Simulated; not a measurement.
## Formation energy and levels of the vacancy V_B in BP (F-43m)

Aim: at which Fermi levels does V_B in BP (F-43m) change its charge? The model is a cell of 64 host atoms with 1 B taken out.

Program: an electronic-structure code. Level of theory: place-levels on r2SCAN runs: charge-transition levels and formation energies with image-charge correction and potential alignment at the atomic sites; PAW set soft_1. Results are calculated unless marked as measured.

## Step 1: The structure

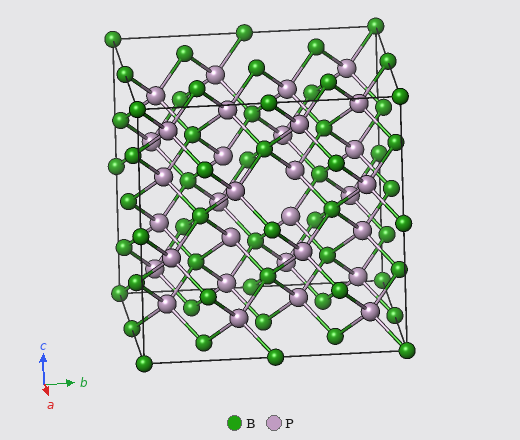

Start, viewed slightly off an axis; boron green, phosphorus pink. Bonds to atoms that aren't drawn are left out. Some periodic images of atoms are drawn too.

The cell holds 63 atoms: 31 B and 32 P. Cell: a = 9.073 Å, b = 9.073 Å, c = 9.073 Å, α = 90.0°, β = 90.0°, γ = 90.0°. It derives from BP (space group F-43m). Nearest the centre at fractional (0.500, 0.500, 0.500): P16 at 1.96 Å, P23 at 1.96 Å, P60 at 1.96 Å, P38 at 1.96 Å, B57 at 3.21 Å, B59 at 3.21 Å, B58 at 3.21 Å, B28 at 3.21 Å.

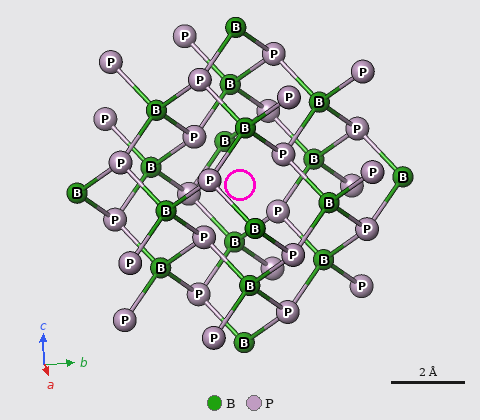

The atoms within 5 Å of the centre. A ring marks the centre wherever it is empty.

As a file:

```xyz
63
Lattice="9.0727 0.0000 0.0000 0.0000 0.0000 -9.0727 0.0000 9.0727 0.0000" Properties=species:S:1:pos:R:3 pbc="T T T"
B     0.0000    0.0000    0.0000
B     0.0000    2.2682   -2.2682
B     2.2682    2.2682    0.0000
B     2.2682    0.0000   -2.2682
P     1.1341    1.1341   -1.1341
P     1.1341    3.4023   -3.4023
P     3.4023    3.4023   -1.1341
P     3.4023    1.1341   -3.4023
B     0.0000    4.5364    0.0000
B     0.0000    6.8046   -2.2682
B     2.2682    6.8046    0.0000
B     2.2682    4.5364   -2.2682
P     1.1341    5.6705   -1.1341
P     1.1341    7.9386   -3.4023
P     3.4023    7.9386   -1.1341
P     3.4023    5.6705   -3.4023
B     0.0000    0.0000   -4.5364
B     0.0000    2.2682   -6.8046
B     2.2682    2.2682   -4.5364
B     2.2682    0.0000   -6.8046
P     1.1341    1.1341   -5.6705
P     1.1341    3.4023   -7.9386
P     3.4023    3.4023   -5.6705
P     3.4023    1.1341   -7.9386
B     0.0000    4.5364   -4.5364
B     0.0000    6.8046   -6.8046
B     2.2682    6.8046   -4.5364
B     2.2682    4.5364   -6.8046
P     1.1341    5.6705   -5.6705
P     1.1341    7.9386   -7.9386
P     3.4023    7.9386   -5.6705
P     3.4023    5.6705   -7.9386
B     4.5364    0.0000    0.0000
B     4.5364    2.2682   -2.2682
B     6.8046    2.2682    0.0000
B     6.8046    0.0000   -2.2682
P     5.6705    1.1341   -1.1341
P     5.6705    3.4023   -3.4023
P     7.9386    3.4023   -1.1341
P     7.9386    1.1341   -3.4023
B     4.5364    4.5364    0.0000
B     4.5364    6.8046   -2.2682
B     6.8046    6.8046    0.0000
B     6.8046    4.5364   -2.2682
P     5.6705    5.6705   -1.1341
P     5.6705    7.9386   -3.4023
P     7.9386    7.9386   -1.1341
P     7.9386    5.6705   -3.4023
B     4.5364    0.0000   -4.5364
B     4.5364    2.2682   -6.8046
B     6.8046    2.2682   -4.5364
B     6.8046    0.0000   -6.8046
P     5.6705    1.1341   -5.6705
P     5.6705    3.4023   -7.9386
P     7.9386    3.4023   -5.6705
P     7.9386    1.1341   -7.9386
B     4.5364    6.8046   -6.8046
B     6.8046    6.8046   -4.5364
B     6.8046    4.5364   -6.8046
P     5.6705    5.6705   -5.6705
P     5.6705    7.9386   -7.9386
P     7.9386    7.9386   -5.6705
P     7.9386    5.6705   -7.9386
```

Known beforehand: the electronic dielectric constant, 9.31, and the static one, 9.42, computed on the host (DFPT, PBEsol, on the r2SCAN cell), and a cell off the functional's own equilibrium shifts the ionic part.

The cell's shortest repeat is 9.1 Å.

## Step 2: Charge states

A transition level is the Fermi level at which two charge states cost the same, so each charge needs its own total energy, at its own relaxed structure.

Each atom starts 0.05 Å or so off its site in a random direction: a symmetric start keeps its symmetry, and would miss off-centre moves and Jahn–Teller distortions. Forces are taken at one point at (¼, ¼, ¼). The cell holds 3 electrons more than the neutral one, with a uniform background that keeps it neutral on the whole.

The sampling was tested on the host first: at the k-points planned (1x1x1 shifted 0.25 0.25 0.25) its energy lies 0.000 eV an atom from the dense-mesh value, under the bound of 0.02 eV set for this test; that bounds the host's error, not the defect's.

One of the inputs; charge, spin and start change from state to state.

qm3.relax/input.yaml reads:

```yaml
crystal:
  lattice:
    - [4.53637082, 0.0, 0.0]
    - [0.0, 0.0, -4.53637082]
    - [0.0, 4.53637082, 0.0]
  atoms:
    - { symbol: B, position: [0.0, 0.0, 0.0] }
    - { symbol: B, position: [0.0, 0.5, 0.5] }
    - { symbol: B, position: [0.5, 0.0, 0.5] }
    - { symbol: B, position: [0.5, 0.5, 0.0] }
    - { symbol: P, position: [0.25, 0.25, 0.25] }
    - { symbol: P, position: [0.25, 0.75, 0.75] }
    - { symbol: P, position: [0.75, 0.25, 0.75] }
    - { symbol: P, position: [0.75, 0.75, 0.25] }
  supercell: [2, 2, 2]
  defects: [{ vacancy: 56 }]
total_charge: -3
basis:
  ecutwfc: 500
  xc_grid: 2
hamiltonian:
  xc: r2scan
  pseudopotentials: { kind: paw, paw: { folder: soft_1 } }
kpoints:
  mp_grid: { grid: [1, 1, 1], shift: [0.25, 0.25, 0.25] }
scf:
  occupations: { method: fixed }
  max_iter: 100
output:
  forces: true
  charged_corrections: { epsilon: 9.31, static_epsilon: 9.42 }
relax:
  f_tol: 0.02
  max_steps: 80
  random_displacement: { amplitude: 0.05, seed: 5514 }
checkpoint:
  write: "../qm3.relax.run"
  compress: false
  write_wavefunctions: true
  write_every: 100000
```

Run with:

```sh
dft run input.yaml --threads 4 --pin off --max-ram 7536MiB --backend cpu --events-out ev --progress --plain --runs-dir out
```

The relaxed structure is kept and the sampling changed to a 2×2×2 shifted mesh.

The run of this state that the levels use, under r2SCAN:

qm3.point/input.yaml reads:

```yaml
crystal:
  checkpoint: "../qm3.relax.run"
  host: checkpoint
total_charge: -3
basis:
  ecutwfc: 500
  xc_grid: 2
hamiltonian:
  xc: r2scan
  pseudopotentials: { kind: paw, paw: { folder: soft_1 } }
kpoints:
  mp_grid: { grid: [2, 2, 2], shift: [0.5, 0.5, 0.5] }
scf:
  occupations: { method: fermi_dirac, width: 0.01 }
  max_iter: 100
output:
  forces: true
  eigenvalues: true
  charged_corrections:
    epsilon: 9.31
    static_epsilon: 9.42
    defect_position: [0.5, 0.5, 0.5]
  eigenstates: { localisation: true }
  populations: true
checkpoint:
  read: "../qm3.relax.run"
  write: "../qm3.point.run"
  compress: false
  write_wavefunctions: false
  write_every: 100000
```

Relaxations under r2SCAN at one point at (¼, ¼, ¼); times on 4 threads of Intel Xeon 6975P-C (Granite Rapids), shared host:

```
charge  moment (μB)  occupations    outcome  steps  largest displacement against the far atoms (Å)     time
    −3            0        fixed  converged      5                                            0.12     25 s
    −2            1        fixed  converged      7                                            0.07     93 s
    −1            0        fixed  converged      6                                            0.10     34 s
     0            1        fixed  converged      9                                            0.09  1.8 min
    +1            0        fixed  converged      7                                            0.11     32 s
    −1            2        fixed  converged      4                                            0.03     46 s
    +1            2        fixed  converged      9                                            0.10     89 s
```

Single points under r2SCAN at a 2×2×2 shifted mesh; times on 4 threads of Intel Xeon 6975P-C (Granite Rapids), shared host:

```csv
charge,moment (μB),occupations,outcome,time
−3,0,fermi-dirac,converged,21 s
−2,1,fermi-dirac,converged,90 s
−1,0,fermi-dirac,converged,27 s
0,1,fermi-dirac,converged,72 s
+1,0,fermi-dirac,converged,25 s
−1,2,fermi-dirac,converged,64 s
+1,2,fermi-dirac,converged,71 s
```

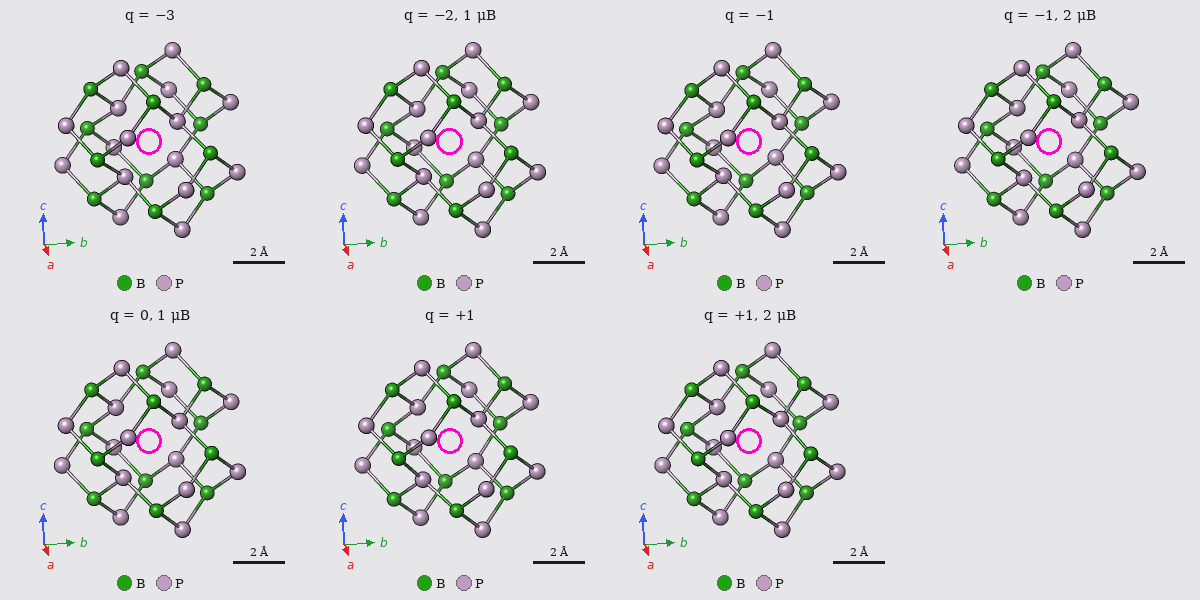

The structures near the centre after relaxation with r2SCAN, by charge. A ring marks the centre wherever it is empty.

Distances (Å) from the ideal centre to the nearest atoms after relaxation with r2SCAN:

```csv
charge,moment (μB),1.,2.,3.,4.,5.,6.
−3,0,P 1.84,P 1.91,P 1.91,P 1.92,B 3.17,B 3.18
−2,1,P 1.89,P 1.92,P 1.93,P 1.94,B 3.15,B 3.16
−1,0,P 1.91,P 1.93,P 1.93,P 1.95,B 3.15,B 3.15
−1,2,P 1.93,P 1.97,P 1.97,P 1.98,B 3.18,B 3.18
0,1,P 1.93,P 1.99,P 1.99,P 2.03,B 3.18,B 3.18
+1,0,P 1.94,P 1.98,P 2.05,P 2.06,B 3.16,B 3.17
+1,2,P 2.01,P 2.02,P 2.02,P 2.06,B 3.18,B 3.18
```

[end of part 1 of 2]

[Logs are printed without paths, hosts, clocks, repeated set-up lines and the standing remarks that a program may print on its own settings, such as how far it seeks lower states.]

[Hosts, paths, dates, database ids (printed as entryN), source tags and the programs' standing remarks are cut or masked in the printed files.]

[Where a table of states has a column of steps, it counts the stored structures, which are thinned; the runs took as many ionic steps or more.]

[A defect's name tells the site on which it was built; relaxed atoms can leave that site.]

[For some hosts the program warned that the k-mesh of the response run may be too coarse for force constants and the static dielectric constant; such warnings are not shown here.]
